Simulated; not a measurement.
Geometry relaxation of MnSnO4 (part 1 of 3)

System: MnSnO4 (P4/mmm, 6 atoms in the cell).
Method: DFT PBE+D3(BJ), scalar-relativistic, plane waves, PAW, spin-polarised.

The structure was made by a generator, so it may or may not be a known phase. Figures and captions count atoms from 1; the log counts them from 0 in places.

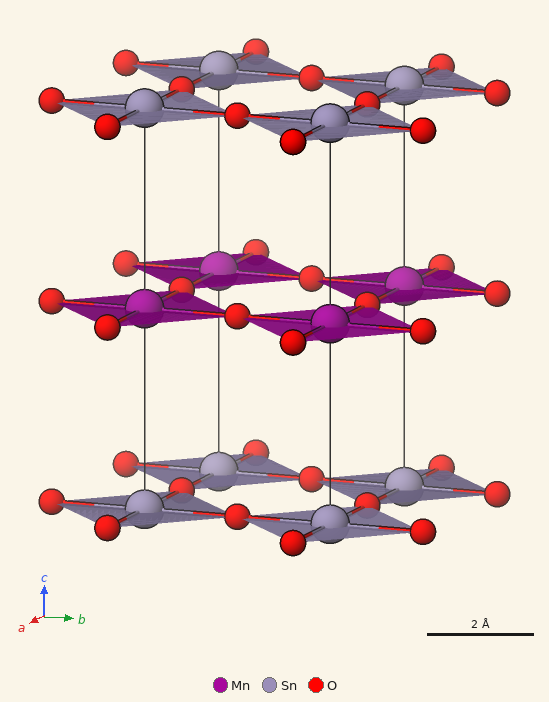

Fig. 1: The structure as given in the input (polyhedral view of the cell of the calculation, seen slightly off an axis; polyhedra are completed across the faces of the cell). An atom can appear more than once, as a periodic image.

Input
```yaml
crystal:
  lattice:
    - [3.775407341, 0.0, 0.0]
    - [0.0, 3.775407341, 0.0]
    - [0.0, 0.0, 7.7364151256]
  atoms:
    - { symbol: Mn, position: [0.0, 0.0, 0.5], spin: 2.97 }
    - { symbol: Sn, position: [0.0, 0.0, 0.0] }
    - { symbol: O, position: [0.0, 0.5, 0.0] }
    - { symbol: O, position: [0.5, 0.0, 0.0] }
    - { symbol: O, position: [0.0, 0.5, 0.5] }
    - { symbol: O, position: [0.5, 0.0, 0.5] }
basis:
  ecutwfc: 420
kpoints:
  mp_grid: { grid: [10, 10, 6] }
hamiltonian:
  xc: pbe
  dispersion: d3bj
scf:
  occupations: { method: gaussian, width: 0.1 }
output:
  forces: true
  stress: true
  eigenvalues: true
  populations: true
  write_density: true
  write_potential: true
  elf: true
  volumetric_format: npy
magnetization:
  spin_polarized: true
relax:
  adjacent_minimum: "off"
  f_tol: 0.01
  max_steps: 80
  cell: { stress_tol: 0.05 }
```

Machine: 1 thread of Intel Xeon @ 2.50GHz (Skylake/Cascade Lake), 189 GiB of memory available, shared host.

Command:
```bash
dft run input.yaml --threads 1 --pin off --max-ram 2560MiB --backend cpu --events-out ev --progress --plain --runs-dir out
```

What the program printed
```
Engine: dft, x86_64-unknown-linux-gnu
Pseudopotentials: kind: paw
Pseudopotential: Mn, paw, valence charge 15, recommended cutoff 420 eV (normal), Mn.paw
Pseudopotential: Sn, paw, valence charge 14, recommended cutoff 420 eV (normal), Sn.paw
Pseudopotential: O, paw, valence charge 6, recommended cutoff 420 eV (normal), O.paw
Functional definition: PBE
  parameter kappa = 0.804
  parameter beta = 0.06672455060314922
  exchange = pbe_x(kappa = kappa, mu = beta*pi^2/3)
  correlation = pbe_c(beta = beta)
Crystal: 6 atoms, lattice volume = 110.273 Å³
Basis set: ecut = 420 eV, 2121 PW (Γ), exchange–correlation on 54×54×108 points (8 copies of the dense FFT grid, shifted against one another)
Bands: 34, of which v1, the nominal top of the filled ones, is band 27 counted from 1 (26 counted from 0)
Symmetry: 16 space group operations
Space group: P4/mmm (ITA 123), of the structure as read, at distance tolerance 4.8e-5 Å
Magnetic group: BNS 123.339 (UNI 999), of the structure as read, at distance tolerance 4.8e-5 Å
k-points: 84 of 600
Non-local potential: Mn, projectors of the file, l = 0: 3, l = 1: 2, l = 2: 3, l = 3: 1
Non-local potential: Sn, projectors of the file, l = 0: 2, l = 1: 2, l = 2: 2, l = 3: 2
Non-local potential: O, projectors of the file, l = 0: 2, l = 1: 2, l = 2: 1
PAW form: soft (Blöchl's): semilocal exchange-correlation on the pseudo side does not see the compensation charge
PAW one-centre angular grid: Mn, 590 points (default); XC on 64 Gauss nodes
PAW one-centre angular grid: Sn, 590 points (default); XC on 64 Gauss nodes
PAW one-centre angular grid: O, 110 points (default); XC on 64 Gauss nodes
Initial density: superposition of atomic densities (chi_scale 0.1, normalization cell, long waves kept (reshape's long-wave potential 0.38 eV rms))
Starting moments: Σ|m| = 2.97 μB on 1 of 6 sites
Initial wavefunctions: pseudopotential atomic-orbital guess
Functional: x = pbe(κ = 0.804, μ = 0.2195149727645171), c = pbe(β = 0.06672455060314922)
SCF iter   1: F=—  HF=-12189.245186 eV  |F-HF|=—  |Δ(HF+E_count)|=         —  Δρ=7.41e-2 (↑7.41e-2 ↓3.24e-2)  dr2=1.46e1  dr2_m=8.65e-1  M=3.565 μB ∫|m|=3.614 μB  β_m=0.30  ethr=3.10e-3  ⟨swp⟩=6.1  Hψ=25339  notcnv=0
Mixer restart at iter 1: flushing history
preconditioner: auto → none  [metal: Δε(μ)=0.001 eV  Ē_g=13.182 eV  σ=0.100 eV  W_gap=0.00  n_scr=28 (ndim 8)  ℏωp=23.7 eV  f_vac=0.166  D(μ)=8.64/eV (n_scr^D=100)  sad-step TF]
SCF iter   2: F=—  HF=-12189.084780 eV  |F-HF|=—  |Δ(HF+E_count)|=   1.60e-1  Δρ=3.60e-2 (↑3.60e-2 ↓2.22e-2)  dr2=4.53e0  dr2_m=3.43e-1  M=3.496 μB ∫|m|=3.560 μB  β_m=0.41  ethr=3.10e-3  ⟨swp⟩=3.0  Hψ=13639  notcnv=0  defer=242
SCF iter   3: F=—  HF=-12188.400493 eV  |F-HF|=—  |Δ(HF+E_count)|=   6.84e-1  Δρ=2.66e-2 (↑2.66e-2 ↓2.27e-2)  dr2=2.55e0  dr2_m=2.87e-2  M=3.262 μB ∫|m|=3.435 μB  β_m=0.39  ethr=3.10e-3  ⟨swp⟩=3.0  Hψ=10686  notcnv=0  defer=238
SCF iter   4: F=—  HF=-12188.774595 eV  |F-HF|=—  |Δ(HF+E_count)|=   3.74e-1  Δρ=4.22e-2 (↑4.22e-2 ↓3.40e-2)  dr2=1.22e1  dr2_m=2.39e-1  M=3.956 μB ∫|m|=3.999 μB  β_m=0.27  ethr=3.10e-3  ⟨swp⟩=2.4  Hψ=10595  notcnv=0  defer=235  recentre
SCF iter   5: F=—  HF=-12188.204904 eV  |F-HF|=—  |Δ(HF+E_count)|=   5.70e-1  Δρ=1.73e-2 (↑1.73e-2 ↓1.04e-2)  dr2=9.03e-1  dr2_m=3.86e-2  M=3.137 μB ∫|m|=3.417 μB  β_m=0.26  ethr=3.10e-3  ⟨swp⟩=2.3  Hψ=8507  notcnv=0  defer=271
SCF iter   6: F=—  HF=-12188.145816 eV  |F-HF|=—  |Δ(HF+E_count)|=   5.91e-2  Δρ=1.20e-2 (↑1.20e-2 ↓6.80e-3)  dr2=5.47e-1  dr2_m=3.02e-2  M=3.107 μB ∫|m|=3.451 μB  β_m=0.63  ethr=1.70e-3  ⟨swp⟩=2.1  Hψ=7979  notcnv=0  defer=252
SCF iter   7: F=—  HF=-12188.098523 eV  |F-HF|=—  |Δ(HF+E_count)|=         —  Δρ=4.10e-3 (↑4.10e-3 ↓3.23e-3)  dr2=4.63e-2  dr2_m=9.57e-3  M=3.247 μB ∫|m|=3.599 μB  β_m=0.63  ethr=1.03e-3  ⟨swp⟩=2.2  Hψ=6829  notcnv=0  defer=252
Mixer restart at iter 7: flushing history
SCF iter   8: F=—  HF=-12188.222215 eV  |F-HF|=—  |Δ(HF+E_count)|=   1.24e-1  Δρ=1.43e-2 (↑1.43e-2 ↓6.81e-3)  dr2=7.26e-1  dr2_m=4.38e-2  M=2.977 μB ∫|m|=3.501 μB  β_m=0.63  ethr=8.74e-5  ⟨swp⟩=2.1  Hψ=12347  notcnv=0  defer=252
SCF iter   9: F=—  HF=-12188.099772 eV  |F-HF|=—  |Δ(HF+E_count)|=   1.22e-1  Δρ=3.30e-3 (↑2.86e-3 ↓3.30e-3)  dr2=1.04e-2  dr2_m=7.12e-3  M=3.127 μB ∫|m|=3.614 μB  β_m=0.82  ethr=8.74e-5  ⟨swp⟩=2.1  Hψ=9715  notcnv=0  defer=253
SCF iter  10: F=—  HF=-12188.113290 eV  |F-HF|=—  |Δ(HF+E_count)|=         —  Δρ=7.59e-3 (↑7.59e-3 ↓1.62e-3)  dr2=4.85e-2  dr2_m=1.76e-2  M=3.120 μB ∫|m|=3.762 μB  β_m=0.82  ethr=1.96e-5  ⟨swp⟩=2.0  Hψ=11971  notcnv=0  defer=245
Mixer restart at iter 10: flushing history
SCF iter  11: F=—  HF=-12188.145312 eV  |F-HF|=—  |Δ(HF+E_count)|=   3.20e-2  Δρ=1.42e-2 (↑1.42e-2 ↓5.59e-3)  dr2=4.02e-1  dr2_m=2.94e-2  M=3.003 μB ∫|m|=3.650 μB  β_m=0.40  ethr=1.96e-5  ⟨swp⟩=3.0  Hψ=14230  notcnv=0  defer=242  recentre
SCF iter  12: F=—  HF=-12188.109453 eV  |F-HF|=—  |Δ(HF+E_count)|=   3.59e-2  Δρ=4.58e-3 (↑4.58e-3 ↓1.86e-3)  dr2=2.77e-2  dr2_m=7.53e-3  M=3.134 μB ∫|m|=3.771 μB  β_m=0.40  ethr=1.96e-5  ⟨swp⟩=2.9  Hψ=13133  notcnv=0  defer=238
SCF iter  13: F=—  HF=-12188.107143 eV  |F-HF|=—  |Δ(HF+E_count)|=   2.31e-3  Δρ=1.84e-3 (↑1.84e-3 ↓1.08e-3)  dr2=7.69e-4  dr2_m=2.09e-3  M=3.099 μB ∫|m|=3.763 μB  β_m=0.35  ethr=1.96e-5  ⟨swp⟩=2.2  Hψ=9304  notcnv=0  defer=238
SCF iter  14: F=—  HF=-12188.107066 eV  |F-HF|=—  |Δ(HF+E_count)|=   7.75e-5  Δρ=4.05e-4 (↑4.05e-4 ↓3.37e-4)  dr2=2.12e-5  dr2_m=1.29e-4  M=3.102 μB ∫|m|=3.780 μB  β_m=0.49  ethr=1.45e-6  ⟨swp⟩=2.0  Hψ=8448  notcnv=0  defer=239
SCF iter  15: F=—  HF=-12188.107090 eV  |F-HF|=—  |Δ(HF+E_count)|=   2.48e-5  Δρ=9.84e-5 (↑9.84e-5 ↓5.56e-5)  dr2=6.69e-6  dr2_m=4.92e-6  M=3.104 μB ∫|m|=3.788 μB  β_m=0.56  ethr=4.01e-8  ⟨swp⟩=2.3  Hψ=9680  notcnv=0  defer=239
SCF iter  16: F=—  HF=-12188.107557 eV  |F-HF|=—  |Δ(HF+E_count)|=   4.67e-4  Δρ=5.31e-5 (↑5.31e-5 ↓3.83e-5)  dr2=1.49e-6  dr2_m=1.50e-6  M=3.104 μB ∫|m|=3.789 μB  β_m=0.59  ethr=1.26e-8  ⟨swp⟩=2.1  Hψ=10270  notcnv=0  defer=239
SCF iter  17: F=—  HF=-12188.107558 eV  |F-HF|=—  |Δ(HF+E_count)|=   4.20e-7  Δρ=1.47e-5 (↑1.47e-5 ↓1.13e-5)  dr2=5.42e-8  dr2_m=1.39e-7  M=3.104 μB ∫|m|=3.790 μB  β_m=0.80  ethr=2.82e-9  ⟨swp⟩=2.0  Hψ=8097  notcnv=0  defer=240
SCF iter  18: F=—  HF=-12188.107558 eV  |F-HF|=—  |Δ(HF+E_count)|=   3.92e-8  Δρ=5.73e-6 (↑5.73e-6 ↓4.19e-6)  dr2=9.81e-9  dr2_m=2.18e-8  M=3.104 μB ∫|m|=3.790 μB  β_m=0.90  ethr=1.02e-10  ⟨swp⟩=2.4  Hψ=10276  notcnv=0  defer=240
SCF iter  19: F=-12188.107558 eV  HF=-12188.107558 eV  |F-HF|=3.14e-8  |Δ(HF+E_count)|=   1.28e-9  Δρ=2.98e-6 (↑2.98e-6 ↓1.34e-6)  dr2=3.37e-8  dr2_m=2.11e-9  M=3.104 μB ∫|m|=3.790 μB  ethr=1.85e-11  ⟨swp⟩=12.7  Hψ=39665  notcnv=0
SCF 1 converged in 19 iterations: F = -12188.107558 eV  dr2 = 3.37e-8
  greatest PAW one-centre occupation: 1.000 electrons in one spin orbital (limit 2), on the Mn atom at site 0 (counted from 0), in its partial waves of l = 1
relax step   1: F+E_penalty+E_count = -12188.10755765 eV  Δ(F+E_penalty+E_count) = +0.000e0 eV  max|allowed force component| = 3.747e-29 eV/Å  Δτ_max = 0.0000 Å  P = +0.194 GPa  Ω = 110.273 Å³  (19 SCF iters, dr2 threshold 1.00e-7 eV, accepted)
Crystal: 6 atoms, lattice volume = 109.952 Å³
Initial density: handed on by an earlier stage of this run
Starting moments: Σ|m| = 2.97 μB on 1 of 6 sites; this step starts from the density that it was given
Initial wavefunctions: those handed on with the density
iter 1 solved again at ethr=1.05e-6 eV; its pass at ethr=3.10e-3 eV (dr2=5.55e-4 eV) is discarded
SCF iter   1: F=—  HF=-12188.109069 eV  |F-HF|=—  |Δ(HF+E_count)|=         —  Δρ=4.08e-4 (↑4.08e-4 ↓2.76e-4)  dr2=5.99e-4  dr2_m=2.82e-5  M=3.108 μB ∫|m|=3.795 μB  β_m=0.65  ethr=1.05e-6  ⟨swp⟩=2.1  Hψ=26944  notcnv=0
preconditioner: auto → none  [metal: Δε(μ)=0.002 eV  Ē_g=13.275 eV  σ=0.100 eV  W_gap=0.01  n_scr=16 (ndim 8)  ℏωp=23.8 eV  f_vac=0.274  D(μ)=4.33/eV (n_scr^D=38)]
SCF iter   2: F=—  HF=-12188.109780 eV  |F-HF|=—  |Δ(HF+E_count)|=   7.11e-4  Δρ=1.76e-3 (↑1.76e-3 ↓1.14e-3)  dr2=1.36e-2  dr2_m=5.16e-4  M=3.078 μB ∫|m|=3.785 μB  β_m=0.17  ethr=1.05e-6  ⟨swp⟩=2.3  Hψ=10012  notcnv=0  recentre
SCF iter   3: F=—  HF=-12188.109016 eV  |F-HF|=—  |Δ(HF+E_count)|=   7.64e-4  Δρ=1.78e-4 (↑1.78e-4 ↓1.16e-4)  dr2=6.64e-5  dr2_m=7.52e-6  M=3.105 μB ∫|m|=3.794 μB  β_m=0.30  ethr=1.05e-6  ⟨swp⟩=2.0  Hψ=8637  notcnv=0
SCF iter   4: F=—  HF=-12188.109029 eV  |F-HF|=—  |Δ(HF+E_count)|=   1.33e-5  Δρ=7.75e-5 (↑7.75e-5 ↓5.58e-5)  dr2=7.39e-6  dr2_m=1.79e-6  M=3.103 μB ∫|m|=3.794 μB  β_m=0.51  ethr=1.25e-7  ⟨swp⟩=2.3  Hψ=8378  notcnv=0
SCF iter   5: F=—  HF=-12188.109040 eV  |F-HF|=—  |Δ(HF+E_count)|=   1.04e-5  Δρ=7.05e-5 (↑7.05e-5 ↓2.77e-5)  dr2=5.02e-6  dr2_m=1.59e-6  M=3.104 μB ∫|m|=3.795 μB  β_m=0.43  ethr=1.39e-8  ⟨swp⟩=2.0  Hψ=10087  notcnv=0
SCF iter   6: F=—  HF=-12188.109040 eV  |F-HF|=—  |Δ(HF+E_count)|=   4.73e-8  Δρ=2.82e-5 (↑2.82e-5 ↓1.67e-5)  dr2=3.01e-7  dr2_m=4.45e-7  M=3.104 μB ∫|m|=3.795 μB  β_m=0.68  ethr=9.48e-9  ⟨swp⟩=2.0  Hψ=7725  notcnv=0
SCF iter   7: F=—  HF=-12188.109040 eV  |F-HF|=—  |Δ(HF+E_count)|=   2.91e-7  Δρ=1.14e-5 (↑1.14e-5 ↓9.47e-6)  dr2=4.27e-7  dr2_m=1.79e-8  M=3.104 μB ∫|m|=3.795 μB  β_m=0.75  ethr=5.67e-10  ⟨swp⟩=2.0  Hψ=10094  notcnv=0
SCF iter   8: F=—  HF=-12188.109040 eV  |F-HF|=—  |Δ(HF+E_count)|=   2.74e-7  Δρ=4.26e-6 (↑4.18e-6 ↓4.26e-6)  dr2=6.28e-8  dr2_m=5.47e-9  M=3.104 μB ∫|m|=3.795 μB  β_m=0.82  ethr=5.67e-10  ⟨swp⟩=2.0  Hψ=9620  notcnv=0
SCF iter   9: F=-12188.109040 eV  HF=-12188.109040 eV  |F-HF|=2.85e-7  |Δ(HF+E_count)|=   1.05e-7  Δρ=9.84e-6 (↑9.84e-6 ↓6.62e-6)  dr2=3.04e-7  dr2_m=6.52e-9  M=3.104 μB ∫|m|=3.795 μB  ethr=1.19e-10  ⟨swp⟩=6.4  Hψ=35509  notcnv=0
SCF 2 converged in 9 iterations: F = -12188.109040 eV  dr2 = 3.04e-7
relax step   2: F+E_penalty+E_count = -12188.10904015 eV  Δ(F+E_penalty+E_count) = -1.483e-3 eV  max|allowed force component| = 1.137e-27 eV/Å  Δτ_max = 0.0000 Å  P = +0.057 GPa  Ω = 109.952 Å³  energy of the carried Pulay correction = +1.055e-3 eV  (9 SCF iters, dr2 threshold 3.17e-7 eV, accepted)
Crystal: 6 atoms, lattice volume = 109.637 Å³
iter 1 solved again at ethr=5.02e-7 eV; its pass at ethr=3.10e-3 eV (dr2=2.66e-4 eV) is discarded
SCF iter   1: F=—  HF=-12188.110178 eV  |F-HF|=—  |Δ(HF+E_count)|=         —  Δρ=2.73e-4 (↑2.73e-4 ↓1.93e-4)  dr2=2.79e-4  dr2_m=1.16e-5  M=3.106 μB ∫|m|=3.798 μB  β_m=0.65  ethr=5.02e-7  ⟨swp⟩=2.9  Hψ=28173  notcnv=0
preconditioner: auto → none  [metal: Δε(μ)=0.002 eV  Ē_g=13.278 eV  σ=0.100 eV  W_gap=0.01  n_scr=16 (ndim 8)  ℏωp=23.8 eV  f_vac=0.272  D(μ)=4.34/eV (n_scr^D=38)]
SCF iter   2: F=—  HF=-12188.110494 eV  |F-HF|=—  |Δ(HF+E_count)|=   3.16e-4  Δρ=1.17e-3 (↑1.17e-3 ↓7.44e-4)  dr2=5.83e-3  dr2_m=2.29e-4  M=3.087 μB ∫|m|=3.791 μB  β_m=0.21  ethr=5.02e-7  ⟨swp⟩=2.4  Hψ=9803  notcnv=0  recentre
SCF iter   3: F=—  HF=-12188.110158 eV  |F-HF|=—  |Δ(HF+E_count)|=   3.36e-4  Δρ=1.15e-4 (↑1.15e-4 ↓7.64e-5)  dr2=1.99e-5  dr2_m=3.58e-6  M=3.104 μB ∫|m|=3.797 μB  β_m=0.32  ethr=5.02e-7  ⟨swp⟩=2.0  Hψ=8597  notcnv=0
SCF iter   4: F=—  HF=-12188.110168 eV  |F-HF|=—  |Δ(HF+E_count)|=   1.06e-5  Δρ=5.33e-5 (↑5.33e-5 ↓3.61e-5)  dr2=2.61e-6  dr2_m=9.38e-7  M=3.103 μB ∫|m|=3.797 μB  β_m=0.46  ethr=3.75e-8  ⟨swp⟩=2.5  Hψ=9171  notcnv=0
SCF iter   5: F=—  HF=-12188.110173 eV  |F-HF|=—  |Δ(HF+E_count)|=   4.73e-6  Δρ=2.63e-5 (↑2.63e-5 ↓1.30e-5)  dr2=4.68e-7  dr2_m=2.97e-7  M=3.104 μB ∫|m|=3.797 μB  β_m=0.47  ethr=4.93e-9  ⟨swp⟩=2.0  Hψ=10052  notcnv=0
SCF iter   6: F=—  HF=-12188.110173 eV  |F-HF|=—  |Δ(HF+E_count)|=   4.89e-8  Δρ=1.13e-5 (↑6.32e-6 ↓1.13e-5)  dr2=1.21e-7  dr2_m=5.49e-8  M=3.104 μB ∫|m|=3.797 μB  β_m=0.54  ethr=8.83e-10  ⟨swp⟩=2.0  Hψ=10103  notcnv=0
SCF iter   7: F=—  HF=-12188.110173 eV  |F-HF|=—  |Δ(HF+E_count)|=   2.41e-7  Δρ=6.45e-6 (↑3.16e-6 ↓6.45e-6)  dr2=4.73e-8  dr2_m=1.53e-8  M=3.104 μB ∫|m|=3.797 μB  β_m=0.70  ethr=2.28e-10  ⟨swp⟩=2.0  Hψ=8637  notcnv=0
SCF iter   8: F=—  HF=-12188.110173 eV  |F-HF|=—  |Δ(HF+E_count)|=   1.13e-7  Δρ=2.19e-6 (↑1.60e-6 ↓2.19e-6)  dr2=2.90e-9  dr2_m=3.02e-9  M=3.104 μB ∫|m|=3.798 μB  β_m=0.75  ethr=8.93e-11  ⟨swp⟩=2.0  Hψ=10020  notcnv=0
SCF iter   9: F=-12188.110173 eV  HF=-12188.110173 eV  |F-HF|=1.36e-8  |Δ(HF+E_count)|=   1.46e-8  Δρ=2.22e-6 (↑2.22e-6 ↓1.59e-6)  dr2=1.48e-8  dr2_m=4.52e-10  M=3.104 μB ∫|m|=3.798 μB  ethr=5.47e-12  ⟨swp⟩=5.8  Hψ=33906  notcnv=0
SCF 3 converged in 9 iterations: F = -12188.110173 eV  dr2 = 1.48e-8
```

Run time: the PBE+D3(BJ) cell relaxation behind this (6 atoms in its input) took 10 min on one thread of Intel Xeon at 2.5 GHz (Skylake/Cascade Lake). The machine was shared, and the program was a development build.
